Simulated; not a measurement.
# Single-point calculation of H₂S

System: H₂S.
Method: RKS BLYP-D4/def2-TZVPP.

The geometry comes from this level: PBE0-D4/def2-TZVP.

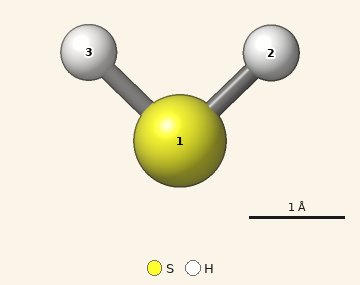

Figure 1. The structure as given in the input (ball-and-stick view, seen on its broad side; atoms are numbered from 1 in the order of the input). Bond lengths as drawn: H–S 1.34 Å.

Input file:
```yaml
crystal:
  periodic: [false, false, false]
  atoms:
    - {symbol: S, position_ang: [1.800592, 0.504646, 2.344947]}
    - {symbol: H, position_ang: [1.320167, 0.968226, 1.181583]}
    - {symbol: H, position_ang: [0.631864, -0.073318, 2.660145]}
basis:
  gaussian: {orbitals: def2-TZVPP}
hamiltonian: {xc: {name: BLYP}, dispersion: d4}
```

Command:
```bash
dft run in.yaml --threads 4 --pin off --events-out ev --progress --plain --max-ram 9574MiB
```

Output:
```
Functional definition: BLYP
  name "BLYP"
  cite "Becke, Phys. Rev. A 38, 3098 (1988) doi:10.1103/PhysRevA.38.3098"
  cite "Lee, Yang & Parr, Phys. Rev. B 37, 785 (1988) doi:10.1103/PhysRevB.37.785"
  parameter beta = 0.0042
  parameter a = 0.04918
  parameter b = 0.132
  parameter c = 0.2533
  parameter d = 0.349
  exchange = b88_x(beta = beta)
  correlation = lyp_c(a = a, b = b, c = c, d = d)
402 factors; their error is unknown
mean field evaluation 1: about -10867.3600 eV, gradient 1.7e1 eV
mean field evaluation 2: about -10867.2714 eV, gradient 2.0e1 eV
mean field evaluation 4: about -10868.2119 eV, gradient 8.8e-1 eV
mean field evaluation 8: about -10868.2101 eV, gradient 1.1e-3 eV
mean field -10868.21005885 eV, -399.3993529254 hartree, gradient 5.4e-5 eV, S^2 0.000000; 0 other end points of the search recorded, 0 dependent functions left out
reference -10868.21027271 eV, -399.3993607846 hartree; 9, 9 occupied and 61, 61 virtual orbitals, 402 factors
Total energy: -10868.24596434 eV, -399.4006724279 hartree
```

Summary:

| quantity | value |
| --- | --- |
| outcome | converged |
| total energy | −10868.2460 eV |
| mean-field energy | −10868.2103 eV |
| dispersion energy | −0.0357 eV |
| SCF solution under orbital rotations | stable |
| hardware | 4 threads of Oxide Virtual Turin-like, 27 GiB of memory available, shared host |
| peak memory | 0.46 GiB |

Run time: the BLYP-D4/def2-TZVPP run behind this (3 atoms in its input) took 0.41 s on 4 threads of virtual AMD Turin. The machine was shared, so the time is rough. The program was a development build.
